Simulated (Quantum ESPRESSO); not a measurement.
# The crystal structure of LaP

LaP (space group Fm3̄m, No. 225); a = 5.910 Å. This is the relaxed structure, by PBEsol with D3(BJ) dispersion in Quantum ESPRESSO.

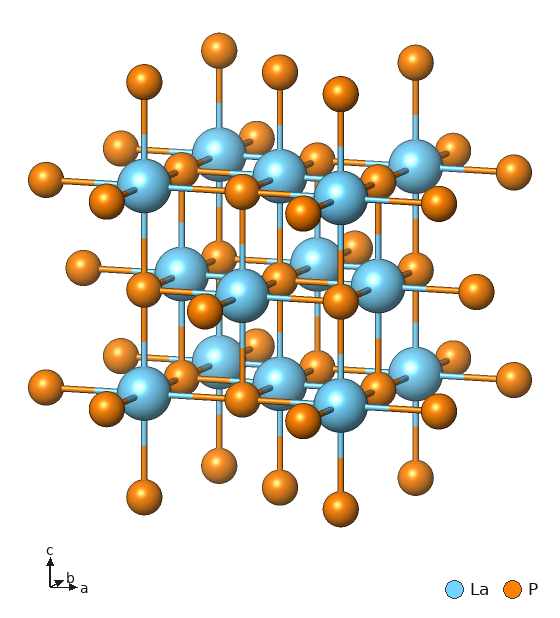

Atoms beyond the cell are drawn where they complete the neighbours of those inside.

**By how many P atoms is La surrounded, and in which shape?** Six P, at the corners of a regular octahedron, 2.95 Å away.

**And seen from P: to which atoms is it bound?** To six La.

**Which formula do these two numbers give?** Each La has 6 bonds to P and each P has 6 to La, so there is 6/6 = 1 P for each La: LaP.

The relaxed cell's volume is 5.6 % smaller than the measured one.

The run (Quantum ESPRESSO's pw.x, cell relaxation, PBEsol-D3(BJ), LaP, 2 atoms, k-mesh 10×10×10, cutoff 544.2 eV) took 39 s on 4 MPI ranks of Arm Neoverse V2, shared host.

[This study's Quantum ESPRESSO runs used version 7.5.]
